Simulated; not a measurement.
# Charge state −1 of H_C in SiC (P6_3mc)

Aim: the structure, spin and electronic states of H_C in SiC (P6_3mc) with charge −1. The model is a cell of 108 host atoms with 1 C taken out and 1 H put in.

Program: an electronic-structure code. Level of theory: plane-wave PAW DFT, r2SCAN; relaxation and single points of a defect supercell at fixed charge in a uniform background. Results are calculated unless marked as measured.

## (1) Set-up

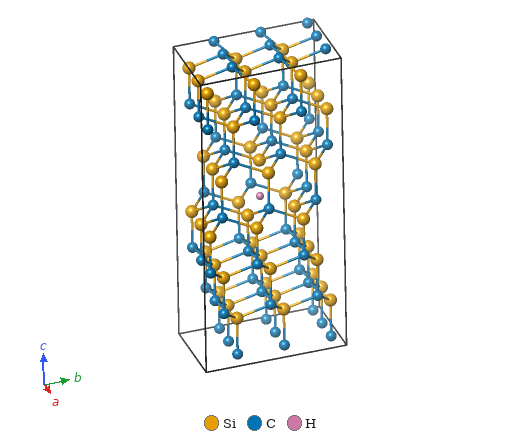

The starting structure, seen slightly off an axis (silicon orange, carbon blue, hydrogen pink). Bonds to atoms that aren't drawn are left out. Some periodic images of atoms are drawn too.

The cell holds 108 atoms: 54 Si, 53 C and 1 H. Its edges and angles: a = 9.236 Å, b = 9.236 Å, c = 15.108 Å, α = 90.0°, β = 90.0°, γ = 120.0°. It derives from SiC (space group P6_3mc). Nearest the centre at fractional (0.556, 0.444, 0.542): H59 at 0.00 Å, Si89 at 1.89 Å, Si53 at 1.89 Å, Si101 at 1.89 Å, Si51 at 1.89 Å, C23 at 3.08 Å, C47 at 3.08 Å, C11 at 3.08 Å. The cell carries charge −1.

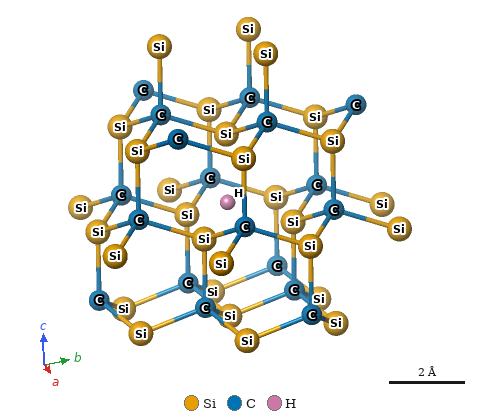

The atoms within 5 Å of the centre.

Screening for the image-charge correction: ε∞ = (7.09, 7.09, 7.35), ε0 = (10.43, 10.43, 10.95), computed on the host (DFPT, PBEsol, on the r2SCAN cell), and a cell off the functional's own equilibrium shifts the ionic part.

The cell's shortest repeat is 9.2 Å.

## (2) Relaxation, r2SCAN

Each atom starts 0.05 Å or so off its site in a random direction: a symmetric start keeps its symmetry, and would miss off-centre moves and Jahn–Teller distortions. Forces are taken at one point at (¼, ¼, ¼). The cell holds 1 electron more than the neutral one, with a uniform background that keeps it neutral on the whole.

A first try with fixed occupations did not converge (100 cycles in all, 2.4 min). This run has a Fermi–Dirac width of 0.01 eV.

qm1.relax_smeared/input.yaml reads:

```yaml
crystal:
  lattice:
    - [9.23599493, 0.0, 0.0]
    - [-4.61799746, 7.99860624, 0.0]
    - [0.0, 0.0, 15.1078644]
  atoms:
    - { symbol: Si, position: [0.11111111, 0.22222222, 0.8329854] }
    - { symbol: Si, position: [0.22222222, 0.11111111, 0.3329854] }
    - { symbol: Si, position: [0.22222222, 0.11111111, 0.66650102] }
[... 1 atom line left out ...]
    - { symbol: Si, position: [0.0, 0.0, 0.49972248] }
[... 3 atom lines left out ...]
    - { symbol: C, position: [0.11111111, 0.22222222, 0.70799668] }
[... 1 atom line left out ...]
    - { symbol: C, position: [0.22222222, 0.11111111, 0.54152848] }
[... 2 atom lines left out ...]
    - { symbol: Si, position: [0.22222222, 0.44444444, 0.3329854] }
    - { symbol: Si, position: [0.22222222, 0.44444444, 0.66650102] }
[... 1 atom line left out ...]
    - { symbol: Si, position: [0.0, 0.33333333, 0.49972248] }
[... 5 atom lines left out ...]
    - { symbol: C, position: [0.22222222, 0.44444444, 0.54152848] }
[... 5 atom lines left out ...]
    - { symbol: Si, position: [0.0, 0.66666667, 0.49972248] }
[... 2 atom lines left out ...]
    - { symbol: C, position: [0.0, 0.66666667, 0.37436694] }
[... 4 atom lines left out ...]
    - { symbol: Si, position: [0.44444444, 0.22222222, 0.8329854] }
    - { symbol: Si, position: [0.55555556, 0.11111111, 0.3329854] }
    - { symbol: Si, position: [0.55555556, 0.11111111, 0.66650102] }
[... 1 atom line left out ...]
    - { symbol: Si, position: [0.33333333, 0.0, 0.49972248] }
[... 2 atom lines left out ...]
    - { symbol: C, position: [0.33333333, 0.0, 0.37436694] }
    - { symbol: C, position: [0.44444444, 0.22222222, 0.70799668] }
[... 1 atom line left out ...]
    - { symbol: C, position: [0.55555556, 0.11111111, 0.54152848] }
[... 1 atom line left out ...]
    - { symbol: Si, position: [0.44444444, 0.55555556, 0.8329854] }
    - { symbol: Si, position: [0.55555556, 0.44444444, 0.3329854] }
    - { symbol: Si, position: [0.55555556, 0.44444444, 0.66650102] }
[... 1 atom line left out ...]
    - { symbol: Si, position: [0.33333333, 0.33333333, 0.49972248] }
[... 2 atom lines left out ...]
    - { symbol: C, position: [0.33333333, 0.33333333, 0.37436694] }
    - { symbol: C, position: [0.44444444, 0.55555556, 0.70799668] }
[... 1 atom line left out ...]
    - { symbol: H, position: [0.55555556, 0.44444444, 0.54152848] }
[... 2 atom lines left out ...]
    - { symbol: Si, position: [0.55555556, 0.77777778, 0.3329854] }
    - { symbol: Si, position: [0.55555556, 0.77777778, 0.66650102] }
[... 1 atom line left out ...]
    - { symbol: Si, position: [0.33333333, 0.66666667, 0.49972248] }
[... 2 atom lines left out ...]
    - { symbol: C, position: [0.33333333, 0.66666667, 0.37436694] }
[... 2 atom lines left out ...]
    - { symbol: C, position: [0.55555556, 0.77777778, 0.54152848] }
[... 5 atom lines left out ...]
    - { symbol: Si, position: [0.66666667, 0.0, 0.49972248] }
[... 3 atom lines left out ...]
    - { symbol: C, position: [0.77777778, 0.22222222, 0.70799668] }
[... 3 atom lines left out ...]
    - { symbol: Si, position: [0.77777778, 0.55555556, 0.8329854] }
    - { symbol: Si, position: [0.88888889, 0.44444444, 0.3329854] }
    - { symbol: Si, position: [0.88888889, 0.44444444, 0.66650102] }
[... 1 atom line left out ...]
    - { symbol: Si, position: [0.66666667, 0.33333333, 0.49972248] }
[... 2 atom lines left out ...]
    - { symbol: C, position: [0.66666667, 0.33333333, 0.37436694] }
    - { symbol: C, position: [0.77777778, 0.55555556, 0.70799668] }
[... 1 atom line left out ...]
    - { symbol: C, position: [0.88888889, 0.44444444, 0.54152848] }
[... 2 atom lines left out ...]
    - { symbol: Si, position: [0.88888889, 0.77777778, 0.3329854] }
    - { symbol: Si, position: [0.88888889, 0.77777778, 0.66650102] }
[... 1 atom line left out ...]
    - { symbol: Si, position: [0.66666667, 0.66666667, 0.49972248] }
[... 2 atom lines left out ...]
    - { symbol: C, position: [0.66666667, 0.66666667, 0.37436694] }
    - { symbol: C, position: [0.77777778, 0.88888889, 0.70799668] }
[... 1 atom line left out ...]
    - { symbol: C, position: [0.88888889, 0.77777778, 0.54152848] }
    - { symbol: C, position: [0.77777778, 0.88888889, 0.04152848] }
  host:
    repeats: [3, 3, 1]
    atoms:
      - { symbol: Si, position: [0.33333333, 0.66666667, 0.8329854] }
      - { symbol: Si, position: [0.66666667, 0.33333333, 0.3329854] }
      # ... 10 more atoms of the perfect host
total_charge: -1
basis:
  ecutwfc: 500
  xc_grid: 2
hamiltonian:
  xc: r2scan
  pseudopotentials: { kind: paw, paw: { folder: soft_1 } }
kpoints:
  mp_grid: { grid: [1, 1, 1], shift: [0.25, 0.25, 0.25] }
scf:
  occupations: { method: fermi_dirac, width: 0.01 }
  max_iter: 100
output:
  forces: true
  charged_corrections:
    epsilon: [7.09, 7.09, 7.35]
    static_epsilon: [10.43, 10.43, 10.95]
    defect_position: [0.555556, 0.444444, 0.541528]
relax:
  f_tol: 0.02
  max_steps: 80
  random_displacement: { amplitude: 0.05, seed: 4017 }
checkpoint:
  write: "../qm1.relax_smeared.run"
  compress: false
  write_wavefunctions: true
  write_every: 100000
```

On the command line:

```sh
$ dft run input.yaml --threads 4 --pin off --max-ram 15073MiB --backend cpu --events-out ev --progress --plain --runs-dir out
```

Numbers of over 12 decimals in the logs are rounded to 6 here.

The program printed:

```text
[... repeated set-up lines and file paths are left out, and long positions are rounded to six places ...]
Engine: dft, aarch64-unknown-linux-gnu
Pseudopotentials: kind: paw
Pseudopotential: Si, paw, valence charge 4, recommended cutoff 500 eV (meta_gga), soft_1/Si.paw
Pseudopotential: C, paw, valence charge 4, recommended cutoff 500 eV (meta_gga), soft_1/C.paw
Pseudopotential: H, paw, valence charge 1, recommended cutoff 500 eV (meta_gga), soft_1/H.paw
Functional definition: r2SCAN
  parameter k0 = 0.174
  parameter k1 = 0.065
  parameter a1 = 4.9479
  exchange = r2scan_x(k0 = k0, k1 = k1, a1 = a1)
  correlation = r2scan_c
Crystal: 108 atoms, lattice volume = 1116.095 Å³
Basis set: ecut = 500 eV, 28399 PW (Γ), exchange–correlation on 144×144×240 points (8 copies of the dense FFT grid, shifted against one another)
Bands: 323, of which v1, the nominal top of the filled ones, is band 215 counted from 1 (214 counted from 0)
Symmetry: 1 space group operations
k-points: 1
Non-local potential: Si, projectors of the file, l = 0: 2, l = 1: 2, l = 2: 1
Non-local potential: C, projectors of the file, l = 0: 2, l = 1: 2, l = 2: 1
Non-local potential: H, projectors of the file, l = 0: 2, l = 1: 1
PAW form: soft (Blöchl's): semilocal exchange-correlation on the pseudo side does not see the compensation charge
PAW frozen core: Si, regenerated for the run's functional (the file was generated under x = pbe(κ = 0.804, μ = 0.219515), c = pbe(β = 0.066725))
PAW frozen core: C, regenerated for the run's functional (the file was generated under x = pbe(κ = 0.804, μ = 0.219515), c = pbe(β = 0.066725))
PAW one-centre angular grid: Si, 302 points (default); XC on 160 Gauss nodes
PAW one-centre angular grid: C, 302 points (default); XC on 219 of its mesh's 2255 points in the sphere
PAW one-centre angular grid: H, 302 points (default); XC on 160 Gauss nodes
Initial density: superposition of atomic densities (chi_scale 0.1, normalization cell, long waves kept (reshape's long-wave potential 0.14 eV rms))
Initial wavefunctions: pseudopotential atomic-orbital guess
Functional: x = r2scan, c = r2scan; τ floored in thin density (d = 2e-4 eV/Å³)
SCF iter   1: F=—  HF=-47934.766199 eV  |F-HF|=—  |Δ(HF+E_count)|=         —  Δρ=1.30e-1  dr2=2.34e2  dr2_τ=2.69e1  ethr=3.10e-3  ⟨swp⟩=6.0  Hψ=1487  notcnv=0  defer=77
preconditioner: auto → Resta (q_TF=auto, 2.327 Å⁻¹)  ε∞=3.9  [insulator: Δε(μ)=0.056 eV  Ē_g=13.490 eV  σ=0.010 eV  W_gap=0.89  n_scr=244 (ndim 8)  ℏωp=23.0 eV  f_vac=0.000  D(μ)=21.64/eV (n_scr^D=134)  ε∞_Penn≈3.9]
SCF iter   2: F=—  HF=-47877.438743 eV  |F-HF|=—  |Δ(HF+E_count)|=    5.73e1  Δρ=4.87e-2  dr2=2.57e1  dr2_τ=2.68e0  ethr=3.10e-3  ⟨swp⟩=4.0  Hψ=760  notcnv=0  defer=102
SCF iter   3: F=—  HF=-47879.223310 eV  |F-HF|=—  |Δ(HF+E_count)|=    1.78e0  Δρ=2.11e-2  dr2=5.97e0  dr2_τ=1.49e-1  ethr=3.10e-3  ⟨swp⟩=3.0  Hψ=429  notcnv=0  defer=102
SCF iter   4: F=—  HF=-47879.391900 eV  |F-HF|=—  |Δ(HF+E_count)|=   1.69e-1  Δρ=1.03e-2  dr2=2.49e0  dr2_τ=6.10e-2  ethr=1.39e-3  ⟨swp⟩=3.0  Hψ=385  notcnv=0  defer=102
SCF iter   5: F=—  HF=-47879.233711 eV  |F-HF|=—  |Δ(HF+E_count)|=   1.58e-1  Δρ=4.16e-3  dr2=4.55e-1  dr2_τ=2.54e-3  ethr=5.79e-4  ⟨swp⟩=3.0  Hψ=260  notcnv=0  defer=102
SCF iter   6: F=—  HF=-47879.248228 eV  |F-HF|=—  |Δ(HF+E_count)|=   1.45e-2  Δρ=5.19e-3  dr2=8.52e-1  dr2_τ=5.37e-3  ethr=1.06e-4  ⟨swp⟩=2.0  Hψ=380  notcnv=0  defer=102
SCF iter   7: F=—  HF=-47879.218881 eV  |F-HF|=—  |Δ(HF+E_count)|=   2.93e-2  Δρ=5.29e-4  dr2=4.26e-3  dr2_τ=3.81e-4  ethr=1.06e-4  ⟨swp⟩=2.0  Hψ=223  notcnv=0  defer=102
SCF iter   8: F=—  HF=-47879.220052 eV  |F-HF|=—  |Δ(HF+E_count)|=   1.17e-3  Δρ=8.06e-4  dr2=1.99e-2  dr2_τ=1.45e-4  ethr=9.91e-7  ⟨swp⟩=3.0  Hψ=390  notcnv=0  defer=102
SCF iter   9: F=—  HF=-47879.219604 eV  |F-HF|=—  |Δ(HF+E_count)|=   4.48e-4  Δρ=3.51e-4  dr2=3.40e-3  dr2_τ=4.67e-5  ethr=9.91e-7  ⟨swp⟩=2.0  Hψ=384  notcnv=0  defer=102
SCF iter  10: F=—  HF=-47879.219534 eV  |F-HF|=—  |Δ(HF+E_count)|=   7.00e-5  Δρ=8.18e-5  dr2=1.60e-4  dr2_τ=6.29e-6  ethr=7.90e-7  ⟨swp⟩=1.0  Hψ=323  notcnv=0  defer=102
SCF iter  11: F=—  HF=-47879.219543 eV  |F-HF|=—  |Δ(HF+E_count)|=   9.18e-6  Δρ=1.02e-4  dr2=3.02e-4  dr2_τ=1.43e-6  ethr=3.72e-8  ⟨swp⟩=2.0  Hψ=224  notcnv=0  defer=102
SCF iter  12: F=—  HF=-47879.219537 eV  |F-HF|=—  |Δ(HF+E_count)|=   5.50e-6  Δρ=3.59e-5  dr2=3.65e-5  dr2_τ=7.47e-8  ethr=3.72e-8  ⟨swp⟩=2.0  Hψ=222  notcnv=0  defer=102
SCF iter  13: F=-47879.219537 eV  HF=-47879.219538 eV  |F-HF|=4.22e-7  |Δ(HF+E_count)|=   7.32e-8  Δρ=7.93e-6  dr2=1.23e-6  dr2_τ=1.74e-8  ethr=2.33e-9  ⟨swp⟩=4.0  Hψ=908  notcnv=0
SCF 1 converged in 13 iterations: F = -47879.219537 eV  dr2 = 1.23e-6
  greatest PAW one-centre occupation: 0.668 electrons in one spin orbital (limit 2), on the C atom at site 103 (counted from 0), in its partial waves of l = 0
relax step   1: F+E_penalty+E_count = -47879.21953710 eV  Δ(F+E_penalty+E_count) = +0.000e0 eV  max|allowed force component| = 2.091e0 eV/Å  Δτ_max = 0.0000 Å  (13 SCF iters, dr2 threshold 1.00e-5 eV, accepted)
[... the SCF cycles and remarks between the steps are left out from here to the last step ...]
relax step   2: F+E_penalty+E_count = -47882.15470170 eV  Δ(F+E_penalty+E_count) = -2.935e0 eV  max|allowed force component| = 1.688e0 eV/Å  Δτ_max = 0.0987 Å  (7 SCF iters, dr2 threshold 1.00e-4 eV, accepted)
relax step   3: F+E_penalty+E_count = -47883.29114902 eV  Δ(F+E_penalty+E_count) = -1.136e0 eV  max|allowed force component| = 9.583e-1 eV/Å  Δτ_max = 0.1948 Å  (6 SCF iters, dr2 threshold 1.00e-4 eV, accepted)
relax step   4: F+E_penalty+E_count = -47883.75683565 eV  Δ(F+E_penalty+E_count) = -4.657e-1 eV  max|allowed force component| = 8.645e-1 eV/Å  Δτ_max = 0.1958 Å  (5 SCF iters, dr2 threshold 1.00e-4 eV, accepted)
relax step   5: F+E_penalty+E_count = -47884.04771442 eV  Δ(F+E_penalty+E_count) = -2.909e-1 eV  max|allowed force component| = 5.852e-1 eV/Å  Δτ_max = 0.1951 Å  (5 SCF iters, dr2 threshold 1.00e-4 eV, accepted)
relax step   6: F+E_penalty+E_count = -47884.19574724 eV  Δ(F+E_penalty+E_count) = -1.480e-1 eV  max|allowed force component| = 4.075e-1 eV/Å  Δτ_max = 0.1924 Å  (5 SCF iters, dr2 threshold 1.00e-4 eV, accepted)
relax step   7: F+E_penalty+E_count = -47884.21641948 eV  Δ(F+E_penalty+E_count) = -2.067e-2 eV  max|allowed force component| = 4.658e-1 eV/Å  Δτ_max = 0.2000 Å  (5 SCF iters, dr2 threshold 7.61e-5 eV, accepted)
relax step   8: F+E_penalty+E_count = -47884.24973681 eV  Δ(F+E_penalty+E_count) = -3.332e-2 eV  max|allowed force component| = 9.369e-2 eV/Å  Δτ_max = 0.0352 Å  (4 SCF iters, dr2 threshold 1.00e-4 eV, accepted)
relax step   9: F+E_penalty+E_count = -47884.25344324 eV  Δ(F+E_penalty+E_count) = -3.706e-3 eV  max|allowed force component| = 8.178e-2 eV/Å  Δτ_max = 0.0209 Å  (5 SCF iters, dr2 threshold 5.49e-7 eV, accepted)
relax step  10: F+E_penalty+E_count = -47884.25816601 eV  Δ(F+E_penalty+E_count) = -4.723e-3 eV  max|allowed force component| = 6.021e-2 eV/Å  Δτ_max = 0.0258 Å  (6 SCF iters, dr2 threshold 4.18e-7 eV, accepted)
relax step  11: F+E_penalty+E_count = -47884.26041187 eV  Δ(F+E_penalty+E_count) = -2.246e-3 eV  max|allowed force component| = 4.663e-2 eV/Å  Δτ_max = 0.0247 Å  (5 SCF iters, dr2 threshold 1.96e-6 eV, accepted)
relax step  12: F+E_penalty+E_count = -47884.26115327 eV  Δ(F+E_penalty+E_count) = -7.414e-4 eV  max|allowed force component| = 3.354e-2 eV/Å  Δτ_max = 0.0086 Å  (4 SCF iters, dr2 threshold 1.18e-6 eV, accepted)
relax step  13: F+E_penalty+E_count = -47884.26150973 eV  Δ(F+E_penalty+E_count) = -3.565e-4 eV  max|allowed force component| = 2.467e-2 eV/Å  Δτ_max = 0.0082 Å  (4 SCF iters, dr2 threshold 5.82e-7 eV, accepted)
relax step  14: F+E_penalty+E_count = -47884.26166804 eV  Δ(F+E_penalty+E_count) = -1.583e-4 eV  max|allowed force component| = 2.296e-2 eV/Å  Δτ_max = 0.0060 Å  (5 SCF iters, accepted)
SCF iter   1: F=—  HF=-47884.262199 eV  |F-HF|=—  |Δ(HF+E_count)|=         —  Δρ=1.41e-4  dr2=1.96e-4  dr2_τ=5.86e-5  ethr=6.83e-7  ⟨swp⟩=5.0  Hψ=743  notcnv=0  defer=102
SCF iter   2: F=—  HF=-47884.262209 eV  |F-HF|=—  |Δ(HF+E_count)|=   1.01e-5  Δρ=7.67e-5  dr2=4.69e-5  dr2_τ=6.99e-7  ethr=4.55e-8  ⟨swp⟩=2.0  Hψ=534  notcnv=0  defer=102
SCF iter   3: F=—  HF=-47884.261756 eV  |F-HF|=—  |Δ(HF+E_count)|=   4.53e-4  Δρ=1.36e-5  dr2=2.01e-6  dr2_τ=2.07e-7  ethr=1.09e-8  ⟨swp⟩=2.0  Hψ=383  notcnv=0  defer=102
SCF iter   4: F=-47884.261756 eV  HF=-47884.261756 eV  |F-HF|=2.42e-8  |Δ(HF+E_count)|=   7.79e-8  Δρ=3.06e-6  dr2=8.66e-8  dr2_τ=5.09e-9  ethr=2.33e-11  ⟨swp⟩=4.0  Hψ=1156  notcnv=0
SCF 15 converged in 4 iterations: F = -47884.261756 eV  dr2 = 8.66e-8
relax step  15: F+E_penalty+E_count = -47884.26175610 eV  Δ(F+E_penalty+E_count) = -8.807e-5 eV  max|allowed force component| = 9.337e-3 eV/Å  Δτ_max = 0.0064 Å  (4 SCF iters, accepted)
NSCF: frozen V_eff on 1 k-points
the band table was solved once a step of the walk had ended and its energy, with any forces and stress, was formed, with the checks that follow a solve (1537 applications of the Hamiltonian). They found nothing against the state; [...]
iter 1 solved again at ethr=2.02e-11 eV; its pass at ethr=3.10e-3 eV (dr2=8.68e-8 eV) is discarded
SCF iter   1: F=—  HF=-47884.261756 eV  |F-HF|=—  |Δ(HF+E_count)|=         —  Δρ=3.07e-6  dr2=8.68e-8  dr2_τ=5.11e-9  ethr=2.02e-11  ⟨swp⟩=1.0  Hψ=898  notcnv=0
SCF iter   2: F=-47884.261756 eV  HF=-47884.261756 eV  |F-HF|=1.57e-8  |Δ(HF+E_count)|=   2.53e-8  Δρ=1.82e-6  dr2=2.80e-8  dr2_τ=6.89e-10  ethr=2.02e-11  ⟨swp⟩=4.0  Hψ=746  notcnv=0
SCF 16 converged in 2 iterations: F = -47884.261756 eV  dr2 = 2.80e-8
NSCF: frozen V_eff on 1 k-points
the band table was solved once a step of the walk had ended and its energy, with any forces and stress, was formed, with the checks that follow a solve (1049 applications of the Hamiltonian). They found nothing against the state; [...]
SCF converged after 2 iterations
Free energy (F): -47884.261756 eV
Harris-Foulkes:  -47884.261756 eV  (|F-HF|=1.57e-8)
Internal energy: -47884.261756 eV  (E = F + TS)
E sigma→0 (E₀):  -47884.261756 eV
Fermi energy:    11.362353 eV
--- Per-component energies (eV) ---
  E_band       = 1347.868863
  E_kinetic    = 7146.528452
  E_local      = -5130.036677  (includes V_loc(G=0)·N_el)
  E_nonlocal   = 2361.313136
  E_hartree    = 1748.542907
  E_xc         = -5448.814960
  E_vxc        = -6323.372835  (∫ρ·V_xc dr)
  E_paw        = -33373.540664  (= ΣΔE_a)
  E_vpaw       = -497.834257  (= ΣTr[D̂ρ^β])
  E_aug_tail   = 0.000717  (compensation charges beyond the density's cutoff)
  E_vtau       = 294.184508  (kinetic-family band-sum trace: ∫τ·v_τ [+ j·A + Jᵃ·Aᵃ] dr)
  E_ewald      = -15182.814264
  E_core_change = -5.440403  (= ΣΔE_core)
  E_smearing   = -0.000000  (= −TS)
  E_closure    = 0.000000  (closes the sum)
  E_deformation_potential = -17.999422  (in the stress; not in F)
  Σ components = -47884.261756   (vs F -47884.261756, Δ=0.00e0)
--- Forces (eV/Å), atoms counted from 1 ---
  atom   1  Si     0.00009468    -0.00090729     0.00076067
  atom   2  Si     0.00071813     0.00110547    -0.00278105
  [... 8 atoms left out ...]
  atom  11  C      0.00399955     0.00221838     0.00025595
  [... 11 atoms left out ...]
  atom  23  C      0.00336026    -0.00139528    -0.00076717
  [... 23 atoms left out ...]
  atom  47  C      0.00217299     0.00324316    -0.00238657
  [... 3 atoms left out ...]
  atom  51  Si    -0.00930181     0.00170603    -0.00152983
  [... 1 atom left out ...]
  atom  53  Si    -0.00277013     0.00378041     0.00154435
  [... 5 atoms left out ...]
  atom  59  H     -0.00078658     0.00127853     0.00081907
  [... 11 atoms left out ...]
  atom  71  C      0.00118734     0.00100847    -0.00035130
  [... 17 atoms left out ...]
  atom  89  Si     0.00227476     0.00109318    -0.00837079
  [... 11 atoms left out ...]
  atom 101  Si    -0.00902982    -0.00415267    -0.00470820
  [... 5 atoms left out ...]
  atom 107  C      0.00110005     0.00003168    -0.00046077
  [... 1 atom left out ...]
  max |Σ_I F_I| component: 2.63e-2 eV/Å
--- Charged-cell corrections in eV (Makov–Payne, q = -1.000 e, ε = [10.430, 10.430, 10.950]) ---
  F (periodic)     = -47884.261756  (uncorrected; the corrections below are reported, never added to it)
  E_corr1          = +0.166523  (monopole, q²α_M/2ε̄L, of the cell on which ε is isotropic)
  F Makov-Payne    = -47884.095233  (F + E_corr1; no measured alignment; for a localised charge, not one spread in a band: unchecked)
  no potential alignment in this run, which stands beside a crystal: run the host's input off dft write-host-input, and read the two finished runs by dft place-levels (neither reads a slab, a wire or a sheet, whose cell leaves a vacuum)
--- Band table (eV) ---
  k-point 0: bands = ["-6.5260", "-6.1951", "-6.0477", "-6.0234", [... 315 left out ...] "18.0107", "18.0477", "18.0571", "18.0742"]
--- Relaxed structure (15 steps of the walk, 15 accepted, 0 SCFs on fresh bases) ---
  F+E_penalty+E_count = -47884.26175610 eV   max|allowed force component| = 9.337e-3 eV/Å
  atoms:
    - { symbol: Si, position: [0.113177, 0.223633, 0.832016] }
    - { symbol: Si, position: [0.220028, 0.108559, 0.331977] }
    [... 8 atoms left out ...]
    - { symbol: C, position: [0.214646, 0.102181, 0.540607] }
    [... 11 atoms left out ...]
    - { symbol: C, position: [0.219681, 0.441324, 0.540110] }
    [... 23 atoms left out ...]
    - { symbol: C, position: [0.554778, 0.115845, 0.540126] }
    [... 3 atoms left out ...]
    - { symbol: Si, position: [0.562211, 0.464098, 0.666097] }
    [... 1 atom left out ...]
    - { symbol: Si, position: [0.326131, 0.320136, 0.497550] }
    [... 5 atoms left out ...]
    - { symbol: H, position: [0.453578, 0.394722, 0.576200] }
    [... 11 atoms left out ...]
    - { symbol: C, position: [0.555449, 0.771576, 0.541835] }
    [... 17 atoms left out ...]
    - { symbol: Si, position: [0.659216, 0.345347, 0.493129] }
    [... 11 atoms left out ...]
    - { symbol: Si, position: [0.670208, 0.646822, 0.509155] }
    [... 5 atoms left out ...]
    - { symbol: C, position: [0.894633, 0.779803, 0.542163] }
    [... 1 atom left out ...]
```

Wall time 6 min (4 threads of Arm Neoverse V2, shared host); peak memory 3 GiB.

[end of part 1 of 2]

[Logs are printed without paths, hosts, clocks, repeated set-up lines and the standing remarks that a program may print on its own settings, such as how far it seeks lower states.]

[Hosts, paths, dates, database ids (printed as entryN), source tags and the programs' standing remarks are cut or masked in the printed files.]

[A defect's name tells the site on which it was built; relaxed atoms can leave that site.]

[For some hosts the program warned that the k-mesh of the response run may be too coarse for force constants and the static dielectric constant; such warnings are not shown here.]
